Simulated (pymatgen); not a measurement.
# BN seen with X-rays and with neutrons

BN in the tetragonal space group P4₂/mnm; a = 4.424 Å and c = 2.550 Å (computed by DFT). Both patterns were computed from this one structure by kinematic theory, for Cu Kα radiation (1.5418 Å) and neutrons of 1.909 Å (nuclear scattering alone). The axis Q = 4π sin θ/λ doesn’t depend on the wavelength, so lines of the same planes stand at the same place.

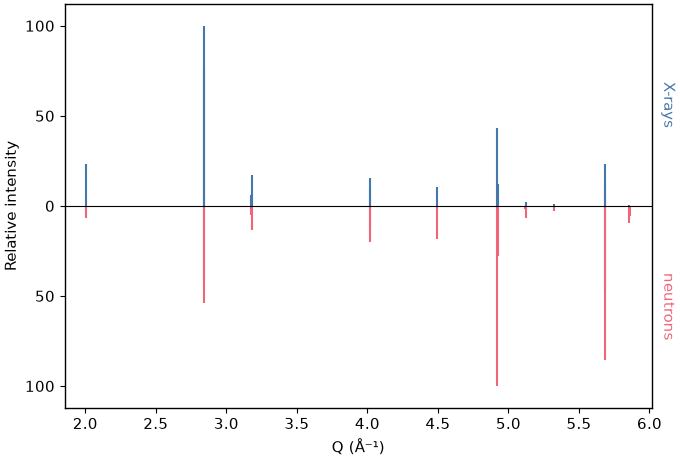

In the range that both cover, (200) (d = 2.212 Å) is the strongest line with X-rays and (301) (d = 1.277 Å) with neutrons. (321) goes from 23 % with X-rays to 86 % with neutrons. (200) goes from 100 % with X-rays to 54 % with neutrons. X-rays scatter from electrons, so N with 7 of them outweighs B with 5, and the atoms' scattering falls off towards high Q. Neutrons scatter from nuclei, without such a fall-off, and with scattering lengths that have nothing to do with the number of electrons: 9.4 fm for N and 5.3 fm for B. Both patterns are scaled to their strongest line in the range shown; lines under about 1 % are missing. This is not the usual form of BN, which has the space group P6₃/mmc.

Measured cost of the runs behind these results (pymatgen, BN), all on 1 thread of Arm Neoverse V1, shared host:

| run | wall time |
| --- | --- |
| X-ray powder pattern | 1.5 s |
| neutron powder pattern | 1.5 s |
